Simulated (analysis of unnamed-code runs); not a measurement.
# Image-charge correction for V_Cl(1) in Li₂CdCl₄, charge +1

A Cl vacancy in Li₂CdCl₄ (Imma), in a supercell of 56 atoms by PBEsol in Quantum ESPRESSO. The plot shows how the electrostatic potential at each atom differs from that in the perfect host once the defect carries the charge +1, beside the potential of a point charge in the host's dielectric, repeated with the cell.

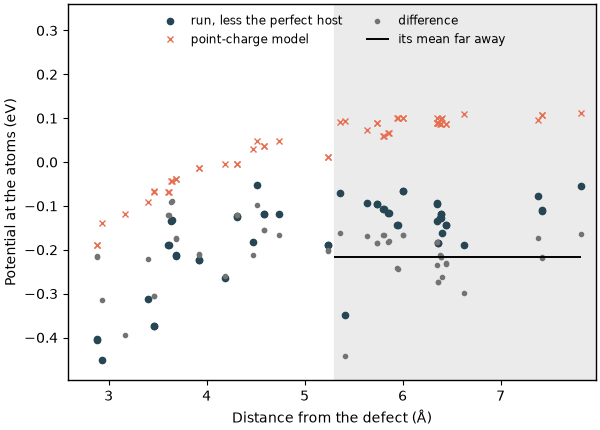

Near the defect the model needn't fit, since the charge is spread out and the atoms there have moved; far away the two should differ by a constant alone. The shaded range begins at 5.3 Å, the radius of the largest sphere that fits into the cell around the defect. Over the 30 atoms there the difference averages −0.215 eV, with a spread of 0.056 eV. The correction to the formation energy is the model's energy plus the charge times that shift: 0.26 + (+1) × (−0.22) = 0.04 eV. The marks of one atom near the defect lie partly outside the plot.

Values given without a source come from calculations.

Wall times in the study that this comes from, which may hold more runs than are used here (Li16Cd8Cl31, 55 atoms), on shared hosts:

| program | run | level | charge | k-mesh | cutoff | hardware | wall time |
| --- | --- | --- | --- | --- | --- | --- | --- |
| unnamed code | relaxation of atoms | PBEsol | -1 | 1×1×1 | 420 eV | 2 threads of Arm Neoverse V2 | 5.1 min |
| unnamed code | relaxation of atoms | PBEsol, spin-polarised | 0 | 1×1×1 | 420 eV | 2 threads of Arm Neoverse V2 | 7.2 min |
| unnamed code | relaxation of atoms | PBEsol | +1 | 1×1×1 | 420 eV | 2 threads of Arm Neoverse V2 | 4.1 min |
